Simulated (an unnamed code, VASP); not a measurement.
## Cross-check of MgB2 between VASP and the unnamed code

Wanted: the spread between two codes on one cell, functional and k mesh.

Program: the unnamed code. Level of theory: plane waves, with VASP 6.6.1 beside it; single point at PBE. Results are calculated unless marked as measured.

### 1. Starting point

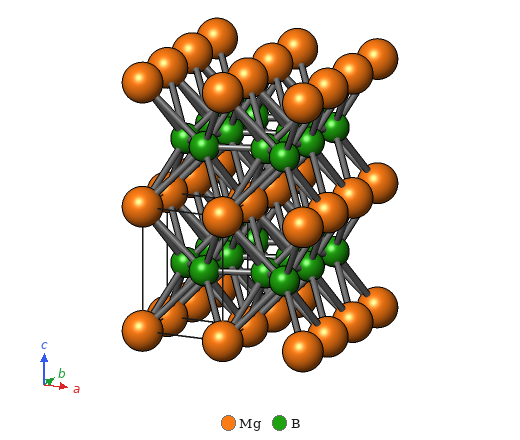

The starting structure, seen slightly off an axis (magnesium orange, boron green). 2×3×2 cells are drawn. Some periodic images of atoms are drawn too.

As a file:

```cif
data_structure
_symmetry_space_group_name_H-M 'P 1'
_symmetry_Int_Tables_number 1
_cell_length_a 3.0850
_cell_length_b 3.0850
_cell_length_c 3.5230
_cell_angle_alpha 90.000
_cell_angle_beta 90.000
_cell_angle_gamma 120.000
_cell_volume 29.04
loop_
_atom_site_label
_atom_site_type_symbol
_atom_site_fract_x
_atom_site_fract_y
_atom_site_fract_z
_atom_site_occupancy
Mg1 Mg 0.00000 0.00000 0.00000 1
B2 B 0.33333 0.66667 0.50000 1
B3 B 0.66667 0.33333 0.50000 1
```

### 2. The unnamed code: single point, PBE

The unnamed code runs on its default PAW (the set named soft_2) files.

A single point gives forces, pressure and levels at one fixed geometry, so differences don't come from the geometry; what else differs is listed under the comparison.

Contents of input.yaml:

```yaml
crystal:
  lattice:
    - [3.085, 0.0, 0.0]
    - [-1.5425, 2.6716883707, 0.0]
    - [0.0, 0.0, 3.523]
  atoms:
    - { symbol: Mg, position: [0.0, 0.0, 0.0] }
    - { symbol: B, position: [0.3333333333, 0.6666666667, 0.5] }
    - { symbol: B, position: [0.6666666667, 0.3333333333, 0.5] }
hamiltonian:
  xc: pbe
  pseudopotentials: { kind: paw }
kpoints:
  mp_grid: { grid: [8, 8, 6] }
scf:
  occupations: { method: fermi_dirac, width: 0.05 }
  n_extra_bands: 4
output:
  forces: true
  stress: true
  eigenvalues: true
```

The run is started by

```
$ dft run input.yaml --threads 2 --pin off --max-ram 4608MiB --backend cpu --events-out ev --progress --plain --runs-dir out
```

Numbers of over 12 decimals in the logs are rounded to 6 here.

What it wrote:

```text
scf.n_extra_bands = 4 over 8 filled bands (N_el = 16.0): the run solves 12 bands
Engine: dft, aarch64-unknown-linux-gnu
Pseudopotentials: kind: paw
Pseudopotential: Mg, paw, valence charge 10, recommended cutoff 420 eV (normal), Mg.paw
Pseudopotential: B, paw, valence charge 3, recommended cutoff 420 eV (normal), B.paw
Functional definition: PBE
  parameter kappa = 0.804
  parameter beta = 0.066725
  exchange = pbe_x(kappa = kappa, mu = beta*pi^2/3)
  correlation = pbe_c(beta = beta)
Crystal: 3 atoms, lattice volume = 29.037 Å³
Basis set: ecut = 420 eV, 563 PW (Γ), exchange–correlation on 48×48×48 points (8 copies of the dense FFT grid, shifted against one another)
Bands: 12, of which v1, the nominal top of the filled ones, is band 8 counted from 1 (7 counted from 0)
Symmetry: 24 space group operations
Space group: P6/mmm (ITA 191), of the structure as read, at distance tolerance 3.1e-5 Å
k-points: 40 of 384
Non-local potential: Mg, projectors of the file, l = 0: 3, l = 1: 2, l = 2: 1
Non-local potential: B, projectors of the file, l = 0: 2, l = 1: 2, l = 2: 1
PAW form: soft (Blöchl's): semilocal exchange-correlation on the pseudo side does not see the compensation charge
PAW one-centre angular grid: Mg, 110 points (default); XC on 64 Gauss nodes
PAW one-centre angular grid: B, 110 points (default); XC on 64 Gauss nodes
Initial density: superposition of atomic densities (neutral atoms: chi_scale 0, normalization atom), corrected by the library's trained network
Initial wavefunctions: pseudopotential atomic-orbital guess
Functional: x = pbe(κ = 0.804, μ = 0.219515), c = pbe(β = 0.066725)
SCF iter   1: F=—  HF=-2236.015367 eV  |F-HF|=—  |Δ(HF+E_count)|=         —  Δρ=1.45e-3  dr2=3.03e-4  ethr=1.77e-3  ⟨swp⟩=5.3  Hψ=2592  notcnv=0
preconditioner: auto → none  [metal: Δε(μ)=0.108 eV  Ē_g=11.141 eV  σ=0.050 eV  W_gap=0.48  n_scr=8 (ndim 8)  ℏωp=19.5 eV  f_vac=0.000  D(μ)=1.29/eV (n_scr^D=8)  sad-step TF]
SCF iter   2: F=—  HF=-2236.016212 eV  |F-HF|=—  |Δ(HF+E_count)|=   8.45e-4  Δρ=8.88e-4  dr2=1.31e-4  ethr=1.89e-6  ⟨swp⟩=2.5  Hψ=1132  notcnv=0
SCF iter   3: F=—  HF=-2236.016268 eV  |F-HF|=—  |Δ(HF+E_count)|=   5.67e-5  Δρ=3.13e-4  dr2=1.28e-5  ethr=8.20e-7  ⟨swp⟩=2.9  Hψ=874  notcnv=0
SCF iter   4: F=—  HF=-2236.016285 eV  |F-HF|=—  |Δ(HF+E_count)|=   1.64e-5  Δρ=1.14e-4  dr2=1.14e-6  ethr=7.97e-8  ⟨swp⟩=2.0  Hψ=694  notcnv=0
SCF iter   5: F=—  HF=-2236.016284 eV  |F-HF|=—  |Δ(HF+E_count)|=   1.13e-6  Δρ=3.06e-5  dr2=2.71e-7  ethr=7.13e-9  ⟨swp⟩=2.1  Hψ=707  notcnv=0
SCF iter   6: F=-2236.016283 eV  HF=-2236.016284 eV  |F-HF|=4.05e-8  |Δ(HF+E_count)|=   9.85e-8  Δρ=1.30e-5  dr2=3.27e-8  ethr=6.25e-10  ⟨swp⟩=5.0  Hψ=2103  notcnv=0
SCF 1 converged in 6 iterations: F = -2236.016283 eV  dr2 = 3.27e-8
  greatest PAW one-centre occupation: 1.000 electrons in one spin orbital (limit 2), on the Mg atom at site 0 (counted from 0), in its partial waves of l = 0
SCF converged after 6 iterations
Free energy (F): -2236.016283 eV
Harris-Foulkes:  -2236.016284 eV  (|F-HF|=4.05e-8)
Internal energy: -2236.006130 eV  (E = F + TS)
E sigma→0 (E₀):  -2236.011207 eV
Entropy (-TS):   -0.010153 eV (-3.384 meV/atom)
Fermi energy:    9.230510 eV
--- Per-component energies (eV) ---
  E_band       = -293.568303
  E_kinetic    = 173.638865
  E_local      = -1521.243859  (includes V_loc(G=0)·N_el)
  E_nonlocal   = 118.071772
  E_hartree    = 541.464050
  E_xc         = -94.098539
  E_vxc        = -114.847454  (∫ρ·V_xc dr)
  E_paw        = -448.977369  (= ΣΔE_a)
  E_vpaw       = -32.119143  (= ΣTr[D̂ρ^β])
  E_aug_tail   = -0.000013  (compensation charges beyond the density's cutoff)
  E_ewald      = -1004.861037
  E_smearing   = -0.010153  (= −TS)
  E_closure    = -0.000000  (closes the sum)
  Σ components = -2236.016283   (vs F -2236.016283, Δ=0.00e0)
--- Forces (eV/Å), atoms counted from 1 ---
  atom   1  Mg    -0.00000000    -0.00000000     0.00000000
  atom   2  B     -0.00000000    -0.00000000     0.00000000
  atom   3  B     -0.00000000     0.00000000     0.00000000
  max |Σ_I F_I| component: 5.55e-17 eV/Å
--- Stress (GPa, compression-positive) ---
       -0.701889       0.000000       0.000000
        0.000000      -0.701889       0.000000
        0.000000       0.000000      -1.259478
  P = ⅓ Tr σ = -0.8878 GPa (-8.878 kbar)
--- Band table (eV; the first three rows and the last of 40) ---
  k-point 0: bands = [... 4 lower, -3.1838, 6.3016, 9.5864, 9.5864, 10.8856, 15.5271, 15.5271, 17.2894]
  k-point 1: bands = [... 4 lower, -2.9475, 4.8010, 9.6742, 9.6742, 12.9459, 15.6039, 15.6039, 17.2578]
  k-point 2: bands = [... 4 lower, -2.3389, 2.7684, 9.8607, 9.8607, 15.7698, 15.7698, 16.6042, 17.1933]
  k-point 39: bands = [... 4 lower, 2.3386, 2.9046, 4.7228, 6.5555, 7.7963, 13.1890, 18.9219, 21.9559]
```

Elapsed: 1.1 s, on 2 threads of Arm Neoverse N1, shared host; peak memory 0.25 GiB.

The column dr2 measures how far the density is from self-consistency, as an energy; F and HF (Harris–Foulkes) agree once it is small.

The run ends at a pressure of -0.89 GPa.

### 3. VASP: single point, PBE

The same cell, functional, mesh and smearing now go to VASP, with its own data sets and cutoff.

Lines of VASP's logs that name or quote its potential files are left out.

Contents of INCAR:

```
SYSTEM = MgB2
PREC = Accurate
ENCUT = 420
EDIFF = 1E-06
NELM = 100
ISMEAR = -1
SIGMA = 0.05
LREAL = .FALSE.
ALGO = Normal
GGA = PE
NBANDS = 10
LORBIT = 11
LWAVE = .FALSE.
LCHARG = .TRUE.
ISIF = 2
LELF = .TRUE.
LVHAR = .TRUE.
```

Contents of POSCAR:

```
MgB2
1.0
    3.0850000000      0.0000000000      0.0000000000
   -1.5425000000      2.6716883707      0.0000000000
    0.0000000000      0.0000000000      3.5230000000
Mg B
1 2
Direct
    0.0000000000      0.0000000000      0.0000000000
    0.3333333333      0.6666666667      0.5000000000
    0.6666666667      0.3333333333      0.5000000000
```

Contents of KPOINTS:

```
Automatic mesh
0
Gamma
8 8 6
0 0 0
```

PAW data sets: Mg and B (PBE family, release 64).

The run is started by

```
$ mpirun -np 4 vasp_std
```

What it wrote:

```text
[banner, memory and clock lines left out]
running    4 mpi-ranks, on    1 nodes
 distrk:  each k-point on    4 cores,    1 groups
 distr:  one band on    1 cores,    4 groups

 POSCAR found type information on POSCAR MgB
 POSCAR found :  2 types and       3 ions
 LDA part: xc-table for (Slater+PW92), standard interpolation
|                                                                             |
|           W    W    AA    RRRRR   N    N  II  N    N   GGGG   !!!           |
|           W    W   A  A   R    R  NN   N  II  NN   N  G    G  !!!           |
|           W    W  A    A  R    R  N N  N  II  N N  N  G       !!!           |
|           W WW W  AAAAAA  RRRRR   N  N N  II  N  N N  G  GGG   !            |
|           WW  WW  A    A  R   R   N   NN  II  N   NN  G    G                |
|           W    W  A    A  R    R  N    N  II  N    N   GGGG   !!!           |
|                                                                             |
|     The number of bands has been changed from the values supplied in        |
|     The orbitals not found in the WAVECAR file will be initialized with     |
|     random numbers, which is usually adequate. For correlated               |
|     calculations, however, you should redo the groundstate calculation.     |
|     I found NBANDS = 10. Now, NBANDS = 12.                                  |
|                                                                             |

 POSCAR, INCAR and KPOINTS ok, starting setup
 FFT: planning ... GRIDC
 FFT: planning ... GRID_SOFT
 FFT: planning ... GRID
 WAVECAR not read
 entering main loop
       N       E                     dE             d eps       ncg     rms          rms(c)
DAV:   1    -0.453001464125E+00   -0.45300E+00   -0.32529E+03  1032   0.462E+02
DAV:   2    -0.165962888970E+02   -0.16143E+02   -0.15506E+02  1272   0.880E+01
DAV:   3    -0.169899527470E+02   -0.39366E+00   -0.39192E+00  1252   0.110E+01
DAV:   4    -0.169907705472E+02   -0.81780E-03   -0.81776E-03  1064   0.607E-01
DAV:   5    -0.169907746559E+02   -0.41086E-05   -0.41085E-05  1208   0.430E-02    0.522E+00
DAV:   6    -0.155733244672E+02    0.14175E+01   -0.16324E+00  1124   0.561E+00    0.249E+00
DAV:   7    -0.153196749046E+02    0.25365E+00   -0.92052E-01  1128   0.417E+00    0.761E-01
DAV:   8    -0.153247890881E+02   -0.51142E-02   -0.93052E-02  1048   0.152E+00    0.456E-01
DAV:   9    -0.153143777662E+02    0.10411E-01   -0.21123E-02  1084   0.624E-01    0.694E-02
DAV:  10    -0.153143098091E+02    0.67957E-04   -0.10195E-03  1148   0.171E-01    0.240E-02
DAV:  11    -0.153143111966E+02   -0.13875E-05   -0.39649E-05  1096   0.362E-02    0.721E-03
DAV:  12    -0.153143083003E+02    0.28963E-05   -0.11331E-05  1152   0.145E-02    0.206E-03
DAV:  13    -0.153143081906E+02    0.10974E-06   -0.40097E-07   628   0.344E-03
   1 F= -.15314308E+02 E0= -.15309226E+02  d E =-.101637E-01
```

From OUTCAR (step 3):

```text
ion  position               nearest neighbor table
   1  0.000  0.000  0.000-   2 2.51   3 2.51   2 2.51   3 2.51   3 2.51   3 2.51   2 2.51   2 2.51
                             3 2.51   3 2.51   2 2.51   2 2.51
   2  0.333  0.667  0.500-   3 1.78   3 1.78   3 1.78   1 2.51   1 2.51   1 2.51   1 2.51   1 2.51
                             1 2.51
   3  0.667  0.333  0.500-   2 1.78   2 1.78   2 1.78   1 2.51   1 2.51   1 2.51   1 2.51   1 2.51
                             1 2.51

  LATTYP: Found a hexagonal cell.
 ALAT       =     3.0850000000
 C/A-ratio  =     1.1419773096

 Subroutine GETGRP returns: Found 24 space group operations
 (whereof 24 operations were pure point group operations)

The static configuration has the point symmetry D_6h.

 Found     40 irreducible k-points:

   k-points           NKPTS =     40   k-points in BZ     NKDIM =     40   number of bands    NBANDS=     12

   dimension x,y,z NGX =    24 NGY =   24 NGZ =   24
   dimension x,y,z NGXF=    48 NGYF=   48 NGZF=   48

   ENCUT  =  420.0 eV  30.87 Ry    5.56 a.u.   5.16  5.16  5.89*2*pi/ulx,y,z

   NELECT =       8.0000    total number of electrons

 k-points in reciprocal lattice and weights: Automatic mesh
   0.00000000  0.00000000  0.00000000       0.003
   0.12500000  0.00000000  0.00000000       0.016
   0.25000000  0.00000000  0.00000000       0.016
   0.37500000  0.00000000  0.00000000       0.016
   0.50000000  0.00000000  0.00000000       0.008
   0.12500000  0.12500000  0.00000000       0.016
   0.25000000  0.12500000  0.00000000       0.031
   0.37500000  0.12500000  0.00000000       0.031
   0.25000000  0.25000000  0.00000000       0.016
[...]
0.25000000  0.25000000  0.50000000       0.016
   0.37500000  0.25000000  0.50000000       0.016

 average (electrostatic) potential at core
       1 -35.7913       2 -26.2079       3 -26.2079

 E-fermi :   5.2617

 k-point     1 :       0.0000    0.0000    0.0000
  band No.  band energies     occupation
      1      -7.1528      2.00000
      2       2.3242      2.00000
      3       5.6243      0.00142
      4       5.6243      0.00142
      5       6.9173      0.00000
      6      11.5621      0.00000
      7      11.5621      0.00000
    ...

 k-point     2 :       0.1250    0.0000    0.0000
  band No.  band energies     occupation
      1      -6.8820      2.00000
      2       2.5883      2.00000
      3       4.3577      2.00000
      4       5.0475      1.97282
      5       7.1641      0.00000
      6      11.3067      0.00000
      7      12.6841      0.00000
      8      13.9302      0.00000
      9      14.2562      0.00000
    ...

 k-point     3 :       0.2500    0.0000    0.0000
  band No.  band energies     occupation
      1      -6.0767      2.00000
      2       1.8783      2.00000
      3       3.3648      2.00000
      4       4.0623      2.00000
      5       7.8864      0.00000
      6      10.5882      0.00000
      7      12.0733      0.00000
      8      14.5223      0.00000
      9      15.2387      0.00000
    ...

  Total       -0.1498820     -0.1498820     -0.2907151      0.0000000     -0.0000000      0.0000000
  in kB       -8.2700175     -8.2700175    -16.0407460      0.0000000     -0.0000000      0.0000000
  external PRESSURE =     -10.8602604 kB  Pullay stress =       0.0000000 kB

  energy-cutoff  :      420.00
  volume of cell :       29.04
      direct lattice vectors                 reciprocal lattice vectors
     3.085000000  0.000000000  0.000000000     0.324149109  0.187147575  0.000000000
    -1.542500000  2.671688371  0.000000000     0.000000000  0.374295150  0.000000000
     0.000000000  0.000000000  3.523000000     0.000000000  0.000000000  0.283848992

 POSITION                                       TOTAL-FORCE (eV/Angst)
 -----------------------------------------------------------------------------------
      0.00000      0.00000      0.00000        -0.000000      0.000000      0.000000
     -0.00000      1.78113      1.76150         0.000000      0.000000      0.000000
      1.54250      0.89056      1.76150         0.000000      0.000000      0.000000
 -----------------------------------------------------------------------------------
    total drift:                                0.000000     -0.000000      0.000000

  FREE ENERGIE OF THE ION-ELECTRON SYSTEM (eV)
  ---------------------------------------------------
  free  energy   TOTEN  =       -15.3143081906 eV

  energy  without entropy=      -15.3041444900  energy(sigma->0) =      -15.30922634

 total charge
# of ion       s       p       d       tot
------------------------------------------
    1        0.158   0.176   0.056   0.390
    2        0.688   1.228   0.000   1.915
    3        0.688   1.228   0.000   1.915
--------------------------------------------------
tot          1.533   2.632   0.056   4.221

[... 3 further parts left out ...]
```

The run ends at a pressure of -1.09 GPa.

### 4. Side by side

Known differences besides the PAW data sets themselves: the data sets hold 16 valence electrons in the unnamed code (default PAW (the set named soft_2) files) and 8 in VASP; VASP leaves aspherical gradient terms in its spheres out (LASPH is not set), the unnamed code keeps them. Total energies have different zeros and are not compared.

Both answers:

```csv
quantity,unnamed code,VASP,difference
pressure (GPa),-0.89,-1.09,+0.20
```

The unnamed code's pressure holds a Pulay correction of 0.18 GPa; VASP's holds none.

### 5. Further runs

An all-electron run, which needs no data sets, serves as referee.

```csv
run,difference in pressure (GPa)
as above,0.20
The unnamed code's all-electron LAPW method,0.15
```

The further unnamed-code run took 6.6 s on 2 threads of Arm Neoverse N1, shared host.

### 6. Results

- difference in pressure (single point, PBE): 0.20 GPa

**Reading.** The difference in pressure is 0.20 GPa (single point, PBE), within the 1 GPa picked in this series as the mark of a large difference. For single point, PBE: no further run halves the difference in pressure; only the unnamed code's side was varied. The all-electron run, which needs no data set, lies 0.15 GPa from VASP and 0.051 GPa from the unnamed code's PAW result, so it sides with the unnamed code. Differences of this kind measure data sets and numerical settings, not the functional's error against experiment.

[Lines on the potential files, build, host, timing and source positions are cut from VASP's logs without a mark.]

[Logs are printed without paths, hosts, clocks, repeated set-up lines and the standing remarks that a program may print on its own settings, such as how far it seeks lower states.]

[Hosts, paths, dates, database ids (printed as entryN), source tags and the programs' standing remarks are cut or masked in the printed files.]
